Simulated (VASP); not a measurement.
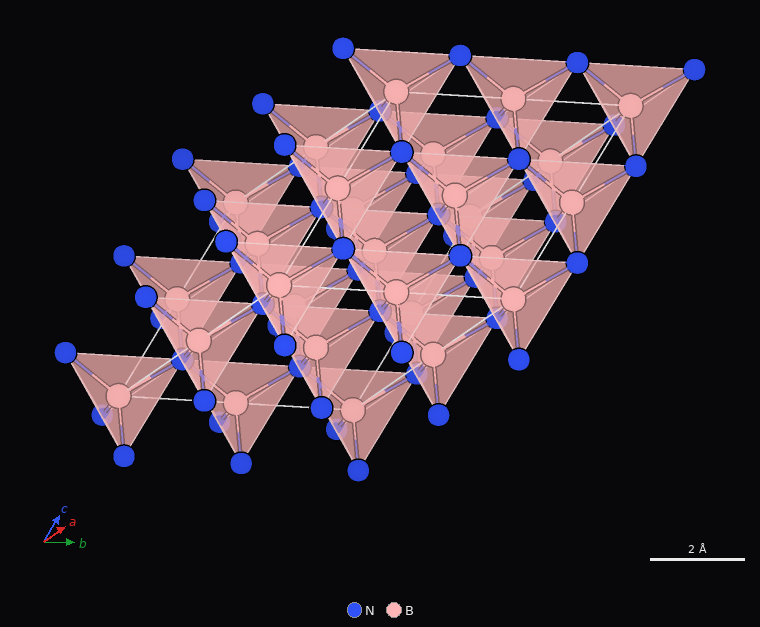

Fig. 1: The input geometry (polyhedral view of the cell of the calculation, seen at an oblique angle; polyhedra are completed across the faces of the cell).

Single-point calculation, with input and output: BN

- system: BN (F-43m, 16 atoms in the cell)
- method: Kohn-Sham DFT of a periodic cell, LDA, VASP PAW LDA potentials, recommended, no spin polarisation (VASP 6.6.1)

The structure derives from a Materials Project entry. It belongs to a series of runs on one base structure; here: grid = ENCUT=350 dk=1.6 cell=2x2x2 ISMEAR=0 SIGMA=0.05 LREAL=Auto EDIFF=1e-06.

INCAR:
```
SYSTEM = BN
PREC = Accurate
ENCUT = 350
EDIFF = 1E-6
ISMEAR = 0
SIGMA = 0.05
LREAL = Auto
LASPH = .True.
NELM = 120
ALGO = Fast
ISIF = 2
LWAVE = .False.
LCHARG = .False.
NBANDS = 40
```

KPOINTS:
```
regular mesh
0
Gamma
  1 1 1
  0 0 0
```

POSCAR:
```
BN
1.0
    0.0000000000      3.6260020000      3.6260020000
    3.6260020000      0.0000000000      3.6260020000
    3.6260020000      3.6260020000      0.0000000000
N B
8 8
Direct
    0.1250000000      0.1250000000      0.1250000000
    0.1250000000      0.1250000000      0.6250000000
    0.1250000000      0.6250000000      0.1250000000
    0.1250000000      0.6250000000      0.6250000000
    0.6250000000      0.1250000000      0.1250000000
    0.6250000000      0.1250000000      0.6250000000
    0.6250000000      0.6250000000      0.1250000000
    0.6250000000      0.6250000000      0.6250000000
    0.0000000000      0.0000000000      0.0000000000
    0.0000000000      0.0000000000      0.5000000000
    0.0000000000      0.5000000000      0.0000000000
    0.0000000000      0.5000000000      0.5000000000
    0.5000000000      0.0000000000      0.0000000000
    0.5000000000      0.0000000000      0.5000000000
    0.5000000000      0.5000000000      0.0000000000
    0.5000000000      0.5000000000      0.5000000000
```

Machine: 1 thread of Intel Xeon @ 2.50GHz (Skylake/Cascade Lake), 144 GiB of memory available, shared host.

Command:
```bash
cat potpaw_LDA.64/N/POTCAR potpaw_LDA.64/B/POTCAR > POTCAR
mpirun -np 1 vasp_std > vasp.out
```

OSZICAR:
```
N       E                     dE             d eps       ncg     rms          rms(c)
DAV:   1     0.184239862852E+03    0.18424E+03   -0.26582E+04    80   0.112E+03
DAV:   2    -0.134678137468E+03   -0.31892E+03   -0.29725E+03   112   0.249E+02
DAV:   3    -0.148679928506E+03   -0.14002E+02   -0.13852E+02    96   0.526E+01
DAV:   4    -0.148904978317E+03   -0.22505E+00   -0.22472E+00    96   0.642E+00
DAV:   5    -0.148911644372E+03   -0.66661E-02   -0.66632E-02    96   0.839E-01    0.216E+01
RMM:   6    -0.137067710364E+03    0.11844E+02   -0.34500E+01    84   0.258E+01    0.101E+01
RMM:   7    -0.136361422578E+03    0.70629E+00   -0.92671E+00    85   0.119E+01    0.672E+00
RMM:   8    -0.136626979047E+03   -0.26556E+00   -0.82313E+00    82   0.125E+01    0.515E+00
RMM:   9    -0.135871598572E+03    0.75538E+00   -0.15054E+00    86   0.597E+00    0.164E+00
RMM:  10    -0.135857934020E+03    0.13665E-01   -0.87188E-01    89   0.383E+00    0.539E-01
RMM:  11    -0.135858381181E+03   -0.44716E-03   -0.61234E-02    90   0.114E+00    0.459E-01
RMM:  12    -0.135859163470E+03   -0.78229E-03   -0.15880E-02   100   0.322E-01    0.506E-01
RMM:  13    -0.135856126044E+03    0.30374E-02   -0.21639E-03    90   0.196E-01    0.376E-01
RMM:  14    -0.135854510695E+03    0.16153E-02   -0.32512E-02   105   0.692E-01    0.172E-01
RMM:  15    -0.135853825111E+03    0.68558E-03   -0.19943E-03    90   0.201E-01    0.489E-02
RMM:  16    -0.135853826825E+03   -0.17135E-05   -0.47735E-04    98   0.808E-02    0.123E-02
RMM:  17    -0.135853830826E+03   -0.40009E-05   -0.76049E-05    90   0.357E-02    0.120E-02
RMM:  18    -0.135853827260E+03    0.35661E-05   -0.76842E-06    86   0.142E-02    0.532E-03
RMM:  19    -0.135853826941E+03    0.31911E-06   -0.13687E-06    55   0.518E-03
   1 F= -.13585383E+03 E0= -.13585383E+03  d E =-.445180E-20
```

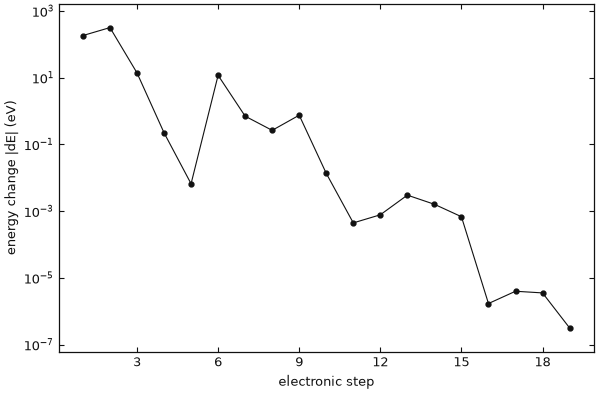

Fig. 2: Convergence of the self-consistent field: energy change |dE| against the electronic step. It takes 19 electronic steps. The density is held fixed in the first few steps, and dE rises again when its update begins.

Parts of OUTCAR:
```
SYSTEM = BN
   PREC = Accurate
   ENCUT = 350
   EDIFF = 1E-6
   ISMEAR = 0
   LREAL = Auto
   LASPH = .True.
   NELM = 120
   ISIF = 2

 Found      1 irreducible k-points:

 Following reciprocal coordinates:
            Coordinates               Weight
  0.000000  0.000000  0.000000      1.000000
   k-points           NKPTS =      1   k-points in BZ     NKDIM =      1   number of bands    NBANDS=     40
   number of dos      NEDOS =    301   number of ions     NIONS =     16
   total plane-waves  NPLWV =  32768
   dimension x,y,z NGX =    32 NGY =   32 NGZ =   32
   dimension x,y,z NGXF=    64 NGYF=   64 NGZF=   64
   ions per type =               8   8
   NGX,Y,Z   is equivalent  to a cutoff of  10.37, 10.37, 10.37 a.u.
   NGXF,Y,Z  is equivalent  to a cutoff of  20.75, 20.75, 20.75 a.u.
 SYSTEM =  BN
   PREC   = accura    normal or accurate (medium, high low for compatibility)
   ISTART =      0    job   : 0-new  1-cont  2-samecut
   ICHARG =      2    charge: 1-file 2-atom 10-const
   ISPIN  =      1    spin polarized calculation?
   LNONCOLLINEAR =      F non collinear calculations
   LSORBIT =      F    spin-orbit coupling
   LASPH  =      T    aspherical Exc in radial PAW
   ENCUT  =  350.0 eV  25.72 Ry    5.07 a.u.   7.82  7.82  7.82*2*pi/ulx,y,z
   NELM   =    120;   NELMIN=  2; NELMDL= -5     # of ELM steps
   EDIFF  = 0.1E-05   stopping-criterion for ELM
   LREAL  =      T    real-space projection
   EDIFFG = 0.1E-04   stopping-criterion for IOM
   NSW    =      0    number of steps for IOM
   IBRION =     -1    ionic relax: 0-MD 1-quasi-New 2-CG
   NFREE  =      0    steps in history (QN), initial steepest desc. (CG)
   ISIF   =      2    stress and relaxation
   ISYM   =      2    0-nonsym 1-usesym 2-fastsym
   POTIM  = 0.5000    time-step for ionic-motion
   TEBEG  =    0.0;   TEEND  =   0.0 temperature during run
   PSTRESS=    0.0 pullay stress
   NELECT =      64.0000    total number of electrons
   NUPDOWN=      -1.0000    fix difference up-down
   EMIN   =  10.00;   EMAX   =-10.00  energy-range for DOS
   EFERMI =   0.00;   METHOD = LEGACY
   ISMEAR =     0;   SIGMA  =   0.05  broadening in eV -4-tet -1-fermi 0-gaus
   EFERMI_NEDOS =   21; number of points for ismear=-14 and -15
   IALGO  =     68    algorithm
   IMIX   =      4    mixing-type and parameters
     AMIX     =   0.40;   BMIX     =  1.00
     AMIX_MAG =   1.60;   BMIX_MAG =  1.00
  volume/ion in A,a.u.               =       5.96        40.22
  Fermi-wavevector in a.u.,A,eV,Ry     =   1.433387  2.708709 27.954506  2.054598
  Thomas-Fermi vector in A             =   2.552911
   LORBIT       =      0    0 simple, 1 ext, 2 COOP (PROOUT), +10 PAW based schemes
   GGA     = CA    functional components
   LHFCALC =     F    Hartree Fock is set to
   AEXX    =    0.0000 exact exchange contribution
   IVDW    =     0    specifies the selected vdW correction
   LEPSILON=     F    determine dielectric tensor
   LRPA    =     F    only Hartree local field effects (RPA)
 non-spin polarized calculation
 RMM-DIIS sequential band-by-band and
 Gauss-broadening in eV      SIGMA  =   0.05
  energy-cutoff  :      350.00
  volume of cell :       95.35
 maximum number of plane-waves:      1411
 NGX is ok and might be reduce to    30
   NGX = 15   NGY = 15   NGZ = 15

 number of electron      64.0000003 magnetization

 Free energy of the ion-electron system (eV)
  ---------------------------------------------------
  ext. energy  EPLUGINS =         0.00000000
  ---------------------------------------------------
  free energy    TOTEN  =      -135.85382694 eV

  energy without entropy =     -135.85382694  energy(sigma->0) =     -135.85382694

 E-fermi :   8.1636     XC(G=0): -12.9734     alpha+bet :-16.8993

 val. band max:        7.8304668022   @ k =   0.0000   0.0000   0.0000
 cond. band min:      11.6931045322   @ k =   0.0000   0.0000   0.0000
 fundamental gap:      3.8626377300
 Fermi energy:         8.1636007438

 k-point     1 :       0.0000    0.0000    0.0000
  band No.  band energies     occupation
      1     -12.4146      2.00000
      2      -8.0730      2.00000
      3      -8.0730      2.00000
      4      -8.0730      2.00000
      5      -8.0730      2.00000
      6      -6.6796      2.00000
      7      -6.6796      2.00000
      8      -6.6796      2.00000
      9      -3.1338      2.00000
     10      -3.1338      2.00000
     11      -3.1338      2.00000
     12      -3.1338      2.00000
     13      -1.2816      2.00000
     14      -1.2816      2.00000
     15      -1.2816      2.00000
     16       2.7471      2.00000
     17       2.7471      2.00000
     18       2.7471      2.00000
     19       2.7471      2.00000
     20       2.7471      2.00000
     21       2.7471      2.00000
     22       5.8300      2.00000
     23       5.8300      2.00000
     24       5.8300      2.00000
     25       5.8300      2.00000
     26       5.8300      2.00000
     27       5.8300      2.00000
     28       5.8300      2.00000
     29       5.8300      2.00000
     30       7.8305      2.00000
     31       7.8305      2.00000
     32       7.8305      2.00000
     33      11.6931      0.00000
     34      11.6931      0.00000
     35      11.6931      0.00000
     36      16.0355      0.00000
     37      16.0357      0.00000
     38      16.0374      0.00000
     39      16.4498      0.00000
     40      16.4510      0.00000

------------------------ aborting loop because EDIFF is reached ----------------------------------------

  FORCE on cell =-STRESS in cart. coord.  units (eV):
  Direction    XX          YY          ZZ          XY          YZ          ZX
  --------------------------------------------------------------------------------------
  -------------------------------------------------------------------------------------
  Total       -5.9199510     -5.9199510     -5.9199510      0.0000000      0.0000000      0.0000000
  in kB      -99.4751455    -99.4751455    -99.4751455      0.0000000      0.0000000      0.0000000
  external PRESSURE =     -99.4751455 kB  Pullay stress =       0.0000000 kB

 VOLUME and BASIS-vectors are now :
 -----------------------------------------------------------------------------
  energy-cutoff  :      350.00
  volume of cell :       95.35
      direct lattice vectors                 reciprocal lattice vectors
     0.000000000  3.626002000  3.626002000    -0.137892919  0.137892919  0.137892919
     3.626002000  0.000000000  3.626002000     0.137892919 -0.137892919  0.137892919
     3.626002000  3.626002000  0.000000000     0.137892919  0.137892919 -0.137892919

 POSITION                                       TOTAL-FORCE (eV/Angst)
 -----------------------------------------------------------------------------------
      0.90650      0.90650      0.90650        -0.000000     -0.000000      0.000000
      2.71950      2.71950      0.90650        -0.000000     -0.000000      0.000000
      2.71950      0.90650      2.71950        -0.000000     -0.000000      0.000000
      4.53250      2.71950      2.71950        -0.000000     -0.000000      0.000000
      0.90650      2.71950      2.71950        -0.000000     -0.000000      0.000000
      2.71950      4.53250      2.71950        -0.000000     -0.000000      0.000000
      2.71950      2.71950      4.53250        -0.000000     -0.000000      0.000000
      4.53250      4.53250      4.53250        -0.000000     -0.000000      0.000000
      0.00000      0.00000      0.00000        -0.000000      0.000000      0.000000
      1.81300      1.81300      0.00000         0.000000     -0.000000      0.000000
      1.81300      0.00000      1.81300         0.000000     -0.000000     -0.000000
      3.62600      1.81300      1.81300        -0.000000      0.000000     -0.000000
      0.00000      1.81300      1.81300         0.000000      0.000000     -0.000000
      1.81300      3.62600      1.81300         0.000000      0.000000      0.000000
      1.81300      1.81300      3.62600         0.000000      0.000000     -0.000000
      3.62600      3.62600      3.62600        -0.000000     -0.000000     -0.000000
 -----------------------------------------------------------------------------------
    total drift:                                0.000008      0.000008      0.000001

  FREE ENERGIE OF THE ION-ELECTRON SYSTEM (eV)
  ---------------------------------------------------
  free  energy   TOTEN  =      -135.8538269406 eV

  energy  without entropy=     -135.8538269406  energy(sigma->0) =     -135.85382694
```

CONTCAR:
```
BN
   1.00000000000000
     0.0000000000000000    3.6260020000000002    3.6260020000000002
     3.6260020000000002    0.0000000000000000    3.6260020000000002
     3.6260020000000002    3.6260020000000002    0.0000000000000000
  N               B
     8     8
Direct
     0.1250000000000000    0.1250000000000000    0.1250000000000000
     0.1250000000000000    0.1250000000000000    0.6250000000000000
     0.1250000000000000    0.6250000000000000    0.1250000000000000
     0.1250000000000000    0.6250000000000000    0.6250000000000000
     0.6250000000000000    0.1250000000000000    0.1250000000000000
     0.6250000000000000    0.1250000000000000    0.6250000000000000
     0.6250000000000000    0.6250000000000000    0.1250000000000000
     0.6250000000000000    0.6250000000000000    0.6250000000000000
     0.0000000000000000    0.0000000000000000    0.0000000000000000
     0.0000000000000000    0.0000000000000000    0.5000000000000000
     0.0000000000000000    0.5000000000000000    0.0000000000000000
     0.0000000000000000    0.5000000000000000    0.5000000000000000
     0.5000000000000000    0.0000000000000000    0.0000000000000000
     0.5000000000000000    0.0000000000000000    0.5000000000000000
     0.5000000000000000    0.5000000000000000    0.0000000000000000
     0.5000000000000000    0.5000000000000000    0.5000000000000000

  0.00000000E+00  0.00000000E+00  0.00000000E+00
  0.00000000E+00  0.00000000E+00  0.00000000E+00
  0.00000000E+00  0.00000000E+00  0.00000000E+00
  0.00000000E+00  0.00000000E+00  0.00000000E+00
  0.00000000E+00  0.00000000E+00  0.00000000E+00
  0.00000000E+00  0.00000000E+00  0.00000000E+00
  0.00000000E+00  0.00000000E+00  0.00000000E+00
  0.00000000E+00  0.00000000E+00  0.00000000E+00
  0.00000000E+00  0.00000000E+00  0.00000000E+00
  0.00000000E+00  0.00000000E+00  0.00000000E+00
  0.00000000E+00  0.00000000E+00  0.00000000E+00
  0.00000000E+00  0.00000000E+00  0.00000000E+00
  0.00000000E+00  0.00000000E+00  0.00000000E+00
  0.00000000E+00  0.00000000E+00  0.00000000E+00
  0.00000000E+00  0.00000000E+00  0.00000000E+00
  0.00000000E+00  0.00000000E+00  0.00000000E+00
```

Key numbers:

```csv
quantity,value
outcome,converged
space group (tolerance 0.01 Å),F-43m (216)
electrons treated,64
free energy,−135.8538 eV
Fermi energy,8.164 eV
gap on the k-point mesh,3.86 eV
pressure,−9.95 GPa
largest force (length of the vector),under 0.001 eV/Å
wall time,10 s
peak memory,0.15 GiB
```

Notes:

Settings chosen away from the usual ones: grid = ENCUT=350 dk=1.6 cell=2x2x2 ISMEAR=0 SIGMA=0.05 LREAL=Auto EDIFF=1e-06. The settings depart from the standard set-up of this series, which can bear on the numbers.
